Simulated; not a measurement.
# Single-point calculation, with input and output: C4H12BF4N (charge +1)

System: C4H12BF4N (tetramethylammonium tetrafluoroborate), charge +1, multiplicity 2.
Method: UKS BHLYP/def2-SVP.

The geometry comes from this level: PBE-D4/def2-SVP. Figures and captions count atoms from 1; the log counts them from 0 in places.

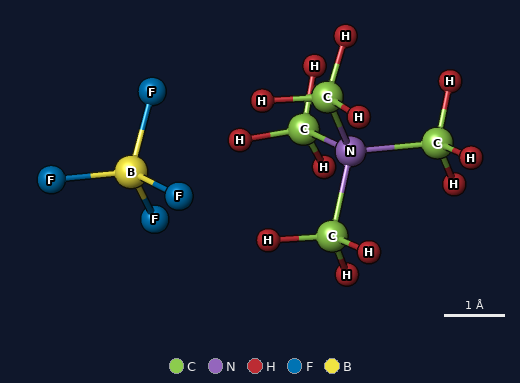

Figure 1. The structure as given in the input (ball-and-stick view, seen at a tilt). Bond lengths as drawn: B–F 1.38 to 1.43 Å, C–H 1.10 to 1.11 Å and C–N 1.50 to 1.51 Å.

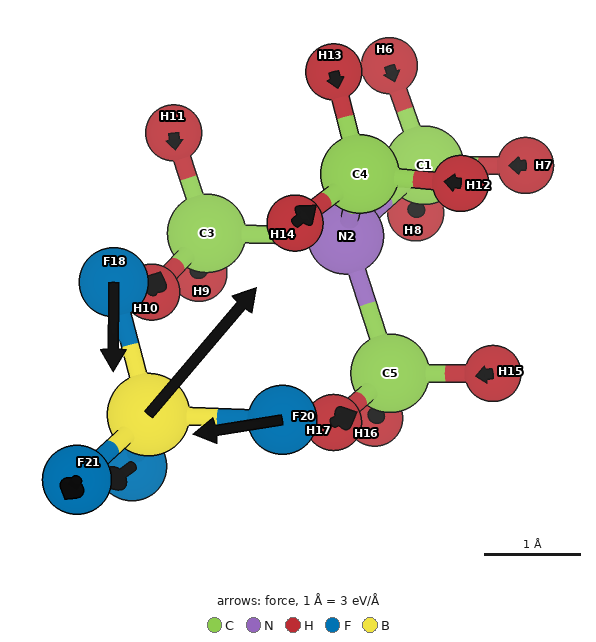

Figure 2. Forces on the atoms as black arrows (ball-and-stick view, seen at a tilt; atoms are numbered from 1 in the order of the input); the smallest are left out. The largest act on B19 (5.29 eV/Å); F20 (2.89 eV/Å); F18 (2.85 eV/Å); F22 (1.66 eV/Å). The geometry is not a stationary point of this energy.

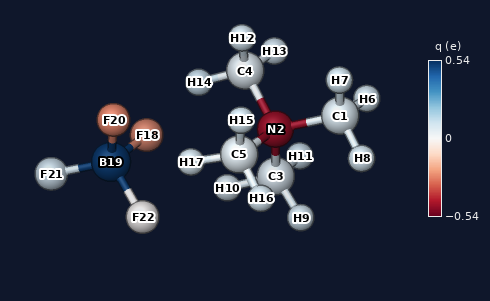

Figure 3. Mulliken charges, as the colour of each atom (ball-and-stick view, seen at a tilt; atoms are numbered from 1 in the order of the input). By element: C +0.05 to +0.07, N −0.46, H +0.08 to +0.11, F −0.26 to +0.10 and B +0.52 e.

These pictures come from the run below.

## Input file
```yaml
crystal:
  periodic: [false, false, false]
  atoms:
    - {symbol: C, position_ang: [-0.822131, -0.610930, -2.112454]}
    - {symbol: N, position_ang: [-0.294413, -0.221731, -0.768692]}
    - {symbol: C, position_ang: [1.110440, -0.745198, -0.600583]}
    - {symbol: C, position_ang: [-1.174071, -0.805209, 0.309584]}
    - {symbol: C, position_ang: [-0.280657, 1.281850, -0.645876]}
    - {symbol: H, position_ang: [-0.800084, -1.711959, -2.206361]}
    - {symbol: H, position_ang: [-1.861542, -0.248155, -2.211993]}
    - {symbol: H, position_ang: [-0.190335, -0.156079, -2.896978]}
    - {symbol: H, position_ang: [1.724147, -0.361401, -1.435793]}
    - {symbol: H, position_ang: [1.500745, -0.382610, 0.370069]}
    - {symbol: H, position_ang: [1.076156, -1.849231, -0.625599]}
    - {symbol: H, position_ang: [-2.178165, -0.352930, 0.220984]}
    - {symbol: H, position_ang: [-1.230233, -1.897967, 0.153328]}
    - {symbol: H, position_ang: [-0.721267, -0.572795, 1.292786]}
    - {symbol: H, position_ang: [-1.308000, 1.652074, -0.815333]}
    - {symbol: H, position_ang: [0.404823, 1.684879, -1.413329]}
    - {symbol: H, position_ang: [0.067287, 1.544031, 0.371719]}
    - {symbol: F, position_ang: [0.919914, -0.659916, 2.501006]}
    - {symbol: B, position_ang: [1.009795, 0.762363, 2.643332]}
    - {symbol: F, position_ang: [-0.295959, 1.293053, 2.397030]}
    - {symbol: F, position_ang: [1.484301, 1.123048, 3.882739]}
    - {symbol: F, position_ang: [1.859269, 1.234804, 1.590404]}
basis:
  gaussian: {orbitals: def2-SVP}
total_charge: 1
magnetization: {spin_polarized: true, initial_magnetization: 1}
hamiltonian: {xc: {name: BHLYP}}
scf: {omitted_lower_state_checks: [starts]}
output: {forces: true}
```

Run as:
```bash
dft run in.yaml --threads 4 --pin off --events-out ev --progress --plain --max-ram 6963MiB
```

## What the program printed
```
Functional definition: BHLYP
  name "BHLYP"
  cite "Becke, J. Chem. Phys. 98, 1372 (1993) doi:10.1063/1.464304"
  cite "Becke, Phys. Rev. A 38, 3098 (1988) doi:10.1103/PhysRevA.38.3098"
  cite "Lee, Yang & Parr, Phys. Rev. B 37, 785 (1988) doi:10.1103/PhysRevB.37.785"
  parameter a = 0.5
  exchange = (1 - a)*b88_x + a*exact_x
  correlation = lyp_c
these checks for a lower state are left out or cut short: starts
2000 factors; integrals over basis functions are off by at most 1.6e-3 eV
mean field evaluation 1: about -17337.1066 eV, gradient 5.3e1 eV
mean field evaluation 2: about -17336.5694 eV, gradient 6.4e1 eV
mean field evaluation 4: about -17349.5024 eV, gradient 1.1e1 eV
mean field evaluation 8: about -17350.0995 eV, gradient 1.0e0 eV
mean field evaluation 16: about -17350.1124 eV, gradient 1.2e-1 eV
mean field evaluation 32: about -17350.1235 eV, gradient 3.8e-3 eV
mean field -17350.12350875 eV, -637.6052786106 hartree, gradient 6.1e-6 eV, S^2 0.763349; 0 other end points of the search recorded, 0 dependent functions left out
the calculation of the forces begins
reference -17350.12371863 eV, -637.6052863235 hartree; 42, 41 occupied and 158, 159 virtual orbitals, 2000 factors
Total energy: -17350.12371863 eV, -637.6052863235 hartree
Atom 0 at    -0.822131    -0.610930    -2.112454 Å, force    -0.066430    -0.079298    -0.285582 eV/Å
Atom 1 at    -0.294413    -0.221731    -0.768692 Å, force     0.114828     0.065562     0.168429 eV/Å
Atom 2 at     1.110440    -0.745198    -0.600583 Å, force    -0.152167     0.141389    -0.253273 eV/Å
Atom 3 at    -1.174071    -0.805209     0.309584 Å, force    -0.007907    -0.027069     0.092581 eV/Å
Atom 4 at    -0.280657     1.281850    -0.645876 Å, force     0.091024    -0.075233    -0.074237 eV/Å
Atom 5 at    -0.800084    -1.711959    -2.206361 Å, force    -0.008118     0.558242     0.062215 eV/Å
Atom 6 at    -1.861542    -0.248155    -2.211993 Å, force     0.532652    -0.181415     0.070217 eV/Å
Atom 7 at    -0.190335    -0.156079    -2.896978 Å, force    -0.317129    -0.222012     0.391465 eV/Å
Atom 8 at     1.724147    -0.361401    -1.435793 Å, force    -0.257099    -0.215624     0.450060 eV/Å
Atom 9 at     1.500745    -0.382610     0.370069 Å, force    -0.175261    -0.501626    -0.831983 eV/Å
Atom 10 at     1.076156    -1.849231    -0.625599 Å, force     0.107833     0.544739     0.114282 eV/Å
Atom 11 at    -2.178165    -0.352930     0.220984 Å, force     0.500078    -0.246455     0.074366 eV/Å
Atom 12 at    -1.230233    -1.897967     0.153328 Å, force     0.013166     0.558941     0.122284 eV/Å
Atom 13 at    -0.721267    -0.572795     1.292786 Å, force    -0.568820    -0.295729    -0.803131 eV/Å
Atom 14 at    -1.308000     1.652074    -0.815333 Å, force     0.550808    -0.112773     0.148949 eV/Å
Atom 15 at     0.404823     1.684879    -1.413329 Å, force    -0.374889    -0.157025     0.377862 eV/Å
Atom 16 at     0.067287     1.544031     0.371719 Å, force    -0.475145    -0.040311    -0.966637 eV/Å
Atom 17 at     0.919914    -0.659916     2.501006 Å, force     0.804774     2.653327     0.660618 eV/Å
Atom 18 at     1.009795     0.762363     2.643332 Å, force    -4.417721    -2.587347    -1.341242 eV/Å
Atom 19 at    -0.295959     1.293053     2.397030 Å, force     2.714249    -0.551853     0.823353 eV/Å
Atom 20 at     1.484301     1.123048     3.882739 Å, force     0.887164     0.476435    -0.552736 eV/Å
Atom 21 at     1.859269     1.234804     1.590404 Å, force     0.504112     0.295135     1.552140 eV/Å
Dipole moment:    -0.172732    -0.208277    -1.278785 e Å
Checks for a lower state left out: starts
```

## Results in brief

- outcome: converged
- total energy: −17350.1237 eV
- ⟨S²⟩: 0.763
- SCF solution under orbital rotations: stable
- largest force (length of the vector): 5.292 eV/Å
- hardware: 4 threads of Arm Neoverse V2, 23 GiB of memory available, shared host
- wall time: 29 s (CPU time 1.8 min)
- peak memory: 1.1 GiB
